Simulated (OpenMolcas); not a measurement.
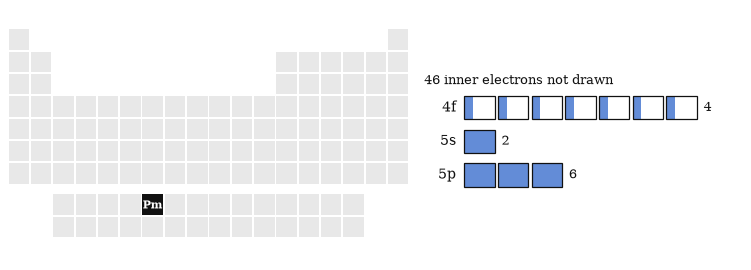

Left, the place of promethium in the periodic table; right, the outer shells of the leading configuration of the lowest level: a box for each of the 2l + 1 orbitals, shaded by the share of the shell that is filled, with the electron count at the right.

## Pm³⁺: multiconfigurational calculation (part 1 of 2)

System: Pm³⁺, among 6 point charges of −1 e at 2.22 Å, trigonal antiprism (D3d), axial distortion 1.11, whose field is part of the energies.
Method: state-averaged CASSCF, active space 4 electrons in the shell 4f, basis ANO-RCC-VDZP, DKH2 scalar Hamiltonian, spin-orbit coupling by RASSI with atomic mean-field integrals (OpenMolcas).

## Input
```
&GATEWAY
Coord
1

Pm 0.0 0.0 0.0
Basis=ANO-RCC-VDZP
Group=XYZ
NoMove
AngMom=0.0 0.0 0.0
AMFI
XField
3 Angstrom 0
0.000000 1.937065 1.084518 -1.000000
1.677547 -0.968532 1.084518 -1.000000
1.677547 0.968532 -1.084518 -1.000000
&SEWARD
&RASSCF
FileOrb=start.orb
Symmetry=1
Spin=5
nActEl=4 0 0
Inactive=15 12
Ras2=0 7
CIRoot=35 35 1
SDav=35
CIMx=300
Iter=120 100
PrWF=0.3
OrbListing=Nothing
MaxOrb=0
>>> COPY $Project.JobIph JOB001
&RASSCF
FileOrb=start.orb
Symmetry=1
Spin=3
nActEl=4 0 0
Inactive=15 12
Ras2=0 7
CIRoot=162 162 1
SDav=210
CIMx=300
Iter=120 100
PrWF=0.3
OrbListing=Nothing
MaxOrb=0
CIOnly
>>> COPY $Project.JobIph JOB002
&RASSCF
FileOrb=start.orb
Symmetry=1
Spin=1
nActEl=4 0 0
Inactive=15 12
Ras2=0 7
CIRoot=162 162 1
SDav=196
CIMx=300
Iter=120 100
PrWF=0.3
OrbListing=Nothing
MaxOrb=0
CIOnly
>>> COPY $Project.JobIph JOB003
&RASSI
NrOfJobIphs=3 32 106 31
1 2 3 4 5 6 7 8 9 10 11 12 13 14 15 16 17 18 19 20 21 22 23 24 25 26 27
28 29 30 31 32
1 2 3 4 5 6 7 8 9 10 11 12 13 14 15 16 17 18 19 20 21 22 23 24 25 26 27
28 29 30 31 32 33 34 35 36 37 38 39 40 41 42 43 44 45 46 47 48 49 50 51
52 53 54 55 56 57 58 59 60 61 62 63 64 65 66 67 68 69 70 71 72 73 74 75
76 77 78 79 80 81 82 83 84 85 86 87 88 89 90 91 92 93 94 95 96 97 98 99
100 101 102 103 104 105 106
1 2 3 4 5 6 7 8 9 10 11 12 13 14 15 16 17 18 19 20 21 22 23 24 25 26 27
28 29 30 31
IphNames
JOB001
JOB002
JOB003
EJob
SpinOrbit
DIPRint=1.0
SOCoupling=1000.0
Subsets=2
Property=9
'ANGMOM' 1 'ANGMOM' 2 'ANGMOM' 3 'MLTPL  1' 1 'MLTPL  1' 2 'MLTPL  1' 3
'AMFI' 1 'AMFI' 2 'AMFI' 3
SOProperty=3
'ANGMOM' 1 'ANGMOM' 2 'ANGMOM' 3
```

The file start.orb holds starting orbitals from an earlier step. A driver script formed the levels outside the program, from RASSI's spin-orbit matrix and the active-space energies, averaged over the components of each term or state.

Run as:
```bash
OMP_NUM_THREADS=1 MOLCAS_MEM=2252 MOLCAS_PROJECT=a pymolcas a.inp > a.log  # once for each step of the input, in one work folder
```

## Log (extracts)
```
--- SEWARD ---
Basis set label: PM.ANO-RCC...7S6P4D2F1G.

      Electronic valence basis set:
      ------------------
      Associated Effective Charge  61.000000 au
      Associated Actual Charge     61.000000 au
      Nuclear Model: Point charge

      Shell  nPrim  nBasis  Cartesian Spherical Contaminant
         s      25       7        X
         p      22       6        X
         d      15       4                 X
         f      11       2                 X
         g       4       1                 X
                  Relativistic Douglas-Kroll-Hess integrals:
                    - DKH order of Hamiltonian: 2
                    - DKH order of Properties : 0
                  Atomic mean-field integrals
--- RASSCF ---
Wave function specifications:
      -----------------------------

      Number of closed shell electrons          54
      Number of electrons in active shells       4
      Max number of holes in RAS1 space          0
      Max nr of electrons in RAS3 space          0
      Number of inactive orbitals               27
      Number of active orbitals                  7
      Number of secondary orbitals              34
      Spin quantum number                      2.0
      State symmetry                             1
Orbital specifications:
      -----------------------

      Symmetry species                           1   2
                                                ag  au
      Frozen orbitals                            0   0
      Inactive orbitals                         15  12
      Active orbitals                            0   7
      RAS1 orbitals                              0   0
      RAS2 orbitals                              0   7
      RAS3 orbitals                              0   0
      Secondary orbitals                        21  13
      Deleted orbitals                           0   0
      Number of basis functions                 36  32
      Number of CSFs                            35
      Number of root(s) required                35
      Iter CI   SX   CI       RASSCF       Energy    max ROT     max BLB   max BLB  Level Ln srch  Step   QN
          iter iter root      energy       change     param      element    value   shift minimum  type update
 Nr of preliminary CI iterations:   1
      Total energies have been shifted. Add               -10000.00 au
        1   1    8    0   -14.97631534    0.00E+00  -1.00E-01   10  23 2 -2.95E-01*  0.17   0.00    SX    NO
        2   1    8    0   -15.09660417   -1.20E-01* -5.20E-02   12  20 1 -1.20E-01*  0.56   0.00    SX    NO
        3   1    8    0   -15.11798754   -2.14E-02* -1.75E-02   13  21 1  4.28E-02*  0.40   0.00    SX    NO
        4   1    8    0   -15.12074641   -2.76E-03* -8.95E-03   12  20 1 -1.90E-02*  0.47   0.00    SX    NO
        5   1    7    0   -15.12130716   -5.61E-04* -2.42E-03   13  21 1  8.33E-03*  0.44   0.71    QN   YES
        6   1    6    0   -15.12143042   -1.23E-04*  2.44E-04   10  20 2  8.46E-04*  0.45   1.02    QN   YES
        7   1    5    0   -15.12143140   -9.79E-07*  1.26E-04   10  20 2  2.81E-04*  0.45   1.52    LS   YES
        8   1    5    0   -15.12143153   -1.28E-07*  4.33E-05    9  25 2 -1.13E-04*  0.45   1.00    QN   YES
        9   1    5    0   -15.12143156   -2.61E-08* -1.55E-05   10  14 2 -2.68E-05   0.45   1.15    QN   YES
       10   1    4    0   -15.12143156   -2.16E-09   6.38E-06   10  14 2 -8.36E-06   0.45   1.21    QN   YES
      Convergence after 10 iterations
       11   1    4    0   -15.12143156   -2.71E-10   6.38E-06   12  25 2 -2.32E-06   0.45   1.21    QN   YES
      Natural orbitals and occupation numbers for root  1
      sym 2:   0.491452   0.633329   0.633329   0.998334   0.366869   0.366869   0.509817
      Natural orbitals and occupation numbers for root  2
      sym 2:   0.512413   0.608382   0.608382   1.000000   0.391618   0.391618   0.487587
      Natural orbitals and occupation numbers for root  3
      sym 2:   0.500092   0.930982   0.930300   0.108518   0.507189   0.485677   0.537241
::    RASSCF root number  1 Total energy: -10015.19177691
::    RASSCF root number  2 Total energy: -10015.19176421
::    RASSCF root number  3 Total energy: -10015.19134579
::    RASSCF root number  4 Total energy: -10015.19134579
::    RASSCF root number  5 Total energy: -10015.19096001
::    RASSCF root number  6 Total energy: -10015.19096001
::    RASSCF root number  7 Total energy: -10015.19090650
::    RASSCF root number  8 Total energy: -10015.18993908
::    RASSCF root number  9 Total energy: -10015.18993908
::    RASSCF root number 10 Total energy: -10015.18990945
::    RASSCF root number 11 Total energy: -10015.18984047
::    RASSCF root number 12 Total energy: -10015.18984046
::    RASSCF root number 13 Total energy: -10015.18974232
::    RASSCF root number 14 Total energy: -10015.12277802
::    RASSCF root number 15 Total energy: -10015.12224085
::    RASSCF root number 16 Total energy: -10015.12224085
::    RASSCF root number 17 Total energy: -10015.12154523
::    RASSCF root number 18 Total energy: -10015.12114144
::    RASSCF root number 19 Total energy: -10015.12114144
::    RASSCF root number 20 Total energy: -10015.12088390
::    RASSCF root number 21 Total energy: -10015.12027942
::    RASSCF root number 22 Total energy: -10015.08317185
::    RASSCF root number 23 Total energy: -10015.08265330
::    RASSCF root number 24 Total energy: -10015.08265330
::    RASSCF root number 25 Total energy: -10015.08217154
::    RASSCF root number 26 Total energy: -10015.08183738
::    RASSCF root number 27 Total energy: -10015.08183738
::    RASSCF root number 28 Total energy: -10015.08072503
::    RASSCF root number 29 Total energy: -10015.08063935
::    RASSCF root number 30 Total energy: -10015.08063935
--- RASSCF ---
Wave function specifications:
      -----------------------------

      Number of closed shell electrons          54
      Number of electrons in active shells       4
      Max number of holes in RAS1 space          0
      Max nr of electrons in RAS3 space          0
      Number of inactive orbitals               27
      Number of active orbitals                  7
      Number of secondary orbitals              34
      Spin quantum number                      1.0
      State symmetry                             1
Orbital specifications:
      -----------------------

      Symmetry species                           1   2
                                                ag  au
      Frozen orbitals                            0   0
      Inactive orbitals                         15  12
      Active orbitals                            0   7
      RAS1 orbitals                              0   0
      RAS2 orbitals                              0   7
      RAS3 orbitals                              0   0
      Secondary orbitals                        21  13
      Deleted orbitals                           0   0
      Number of basis functions                 36  32
      Number of CSFs                           210
      Number of root(s) required               162
      Iter CI   SX   CI       RASSCF       Energy    max ROT     max BLB   max BLB  Level Ln srch  Step   QN
          iter iter root      energy       change     param      element    value   shift minimum  type update
 Nr of preliminary CI iterations:   1
        1   1    0    0-10015.02731175    0.00E+00   0.00E+00   19  32 2 -7.40E-03*  0.00   0.00    SX    NO
      Natural orbitals and occupation numbers for root  1
      sym 2:   0.518996   0.593294   0.593294   0.602990   0.552284   0.552284   0.586857
      Natural orbitals and occupation numbers for root  2
      sym 2:   0.522428   0.607695   0.602400   0.599672   0.541598   0.551799   0.574407
      Natural orbitals and occupation numbers for root  3
      sym 2:   0.522232   0.602083   0.591568   0.604619   0.531317   0.562537   0.585643
::    RASSCF root number  1 Total energy: -10015.10839997
::    RASSCF root number  2 Total energy: -10015.10838186
::    RASSCF root number  3 Total energy: -10015.10838186
::    RASSCF root number  4 Total energy: -10015.10833133
::    RASSCF root number  5 Total energy: -10015.10833133
::    RASSCF root number  6 Total energy: -10015.10828265
::    RASSCF root number  7 Total energy: -10015.10818577
::    RASSCF root number  8 Total energy: -10015.10812816
::    RASSCF root number  9 Total energy: -10015.10812816
::    RASSCF root number 10 Total energy: -10015.10804037
::    RASSCF root number 11 Total energy: -10015.10804037
::    RASSCF root number 12 Total energy: -10015.10791544
::    RASSCF root number 13 Total energy: -10015.10791262
::    RASSCF root number 14 Total energy: -10015.10764627
::    RASSCF root number 15 Total energy: -10015.10764627
::    RASSCF root number 16 Total energy: -10015.08699993
::    RASSCF root number 17 Total energy: -10015.08699993
::    RASSCF root number 18 Total energy: -10015.08593822
::    RASSCF root number 19 Total energy: -10015.08593822
::    RASSCF root number 20 Total energy: -10015.08555011
::    RASSCF root number 21 Total energy: -10015.08466597
::    RASSCF root number 22 Total energy: -10015.08444709
::    RASSCF root number 23 Total energy: -10015.08444709
::    RASSCF root number 24 Total energy: -10015.08397988
::    RASSCF root number 25 Total energy: -10015.08397988
::    RASSCF root number 26 Total energy: -10015.08373788
::    RASSCF root number 27 Total energy: -10015.07773177
::    RASSCF root number 28 Total energy: -10015.07773177
::    RASSCF root number 29 Total energy: -10015.07725066
::    RASSCF root number 30 Total energy: -10015.07701798
--- RASSCF ---
Wave function specifications:
      -----------------------------

      Number of closed shell electrons          54
      Number of electrons in active shells       4
      Max number of holes in RAS1 space          0
      Max nr of electrons in RAS3 space          0
      Number of inactive orbitals               27
      Number of active orbitals                  7
      Number of secondary orbitals              34
      Spin quantum number                      0.0
      State symmetry                             1
Orbital specifications:
      -----------------------

      Symmetry species                           1   2
                                                ag  au
      Frozen orbitals                            0   0
      Inactive orbitals                         15  12
      Active orbitals                            0   7
      RAS1 orbitals                              0   0
      RAS2 orbitals                              0   7
      RAS3 orbitals                              0   0
      Secondary orbitals                        21  13
      Deleted orbitals                           0   0
      Number of basis functions                 36  32
      Number of CSFs                           196
      Number of root(s) required               162
      Iter CI   SX   CI       RASSCF       Energy    max ROT     max BLB   max BLB  Level Ln srch  Step   QN
          iter iter root      energy       change     param      element    value   shift minimum  type update
 Nr of preliminary CI iterations:   1
        1   1    0    0-10014.95754512    0.00E+00   0.00E+00   19  32 2 -1.25E-02*  0.00   0.00    SX    NO
      Natural orbitals and occupation numbers for root  1
      sym 2:   0.383566   0.671634   0.417154   0.973574   0.417079   0.671636   0.465357
      Natural orbitals and occupation numbers for root  2
      sym 2:   0.352144   0.630747   0.725644   0.907598   0.222966   0.627892   0.533009
      Natural orbitals and occupation numbers for root  3
      sym 2:   0.213710   0.657920   0.418271   0.902369   0.748348   0.604780   0.454601
::    RASSCF root number  1 Total energy: -10015.05861677
::    RASSCF root number  2 Total energy: -10015.05861431
::    RASSCF root number  3 Total energy: -10015.05861430
::    RASSCF root number  4 Total energy: -10015.05859222
::    RASSCF root number  5 Total energy: -10015.05859222
::    RASSCF root number  6 Total energy: -10015.05855193
::    RASSCF root number  7 Total energy: -10015.05833801
::    RASSCF root number  8 Total energy: -10015.05813870
::    RASSCF root number  9 Total energy: -10015.05813870
::    RASSCF root number 10 Total energy: -10015.05765953
::    RASSCF root number 11 Total energy: -10015.05765953
::    RASSCF root number 12 Total energy: -10015.05698473
::    RASSCF root number 13 Total energy: -10015.05697706
::    RASSCF root number 14 Total energy: -10015.05630388
::    RASSCF root number 15 Total energy: -10015.05630388
::    RASSCF root number 16 Total energy: -10015.05597443
::    RASSCF root number 17 Total energy: -10015.05597443
::    RASSCF root number 18 Total energy: -10015.04313767
::    RASSCF root number 19 Total energy: -10015.04313767
::    RASSCF root number 20 Total energy: -10015.04246978
::    RASSCF root number 21 Total energy: -10015.04246978
::    RASSCF root number 22 Total energy: -10015.04213042
::    RASSCF root number 23 Total energy: -10015.03342600
::    RASSCF root number 24 Total energy: -10015.03342600
::    RASSCF root number 25 Total energy: -10015.03214128
::    RASSCF root number 26 Total energy: -10015.03072884
::    RASSCF root number 27 Total energy: -10015.03058341
::    RASSCF root number 28 Total energy: -10015.03058341
::    RASSCF root number 29 Total energy: -10015.02963751
::    RASSCF root number 30 Total energy: -10015.02963751
```

(Continued in part 2.) Outcome of the run: converged.

Cost: the OpenMolcas run behind this took 77 s on one thread (processor not recorded).
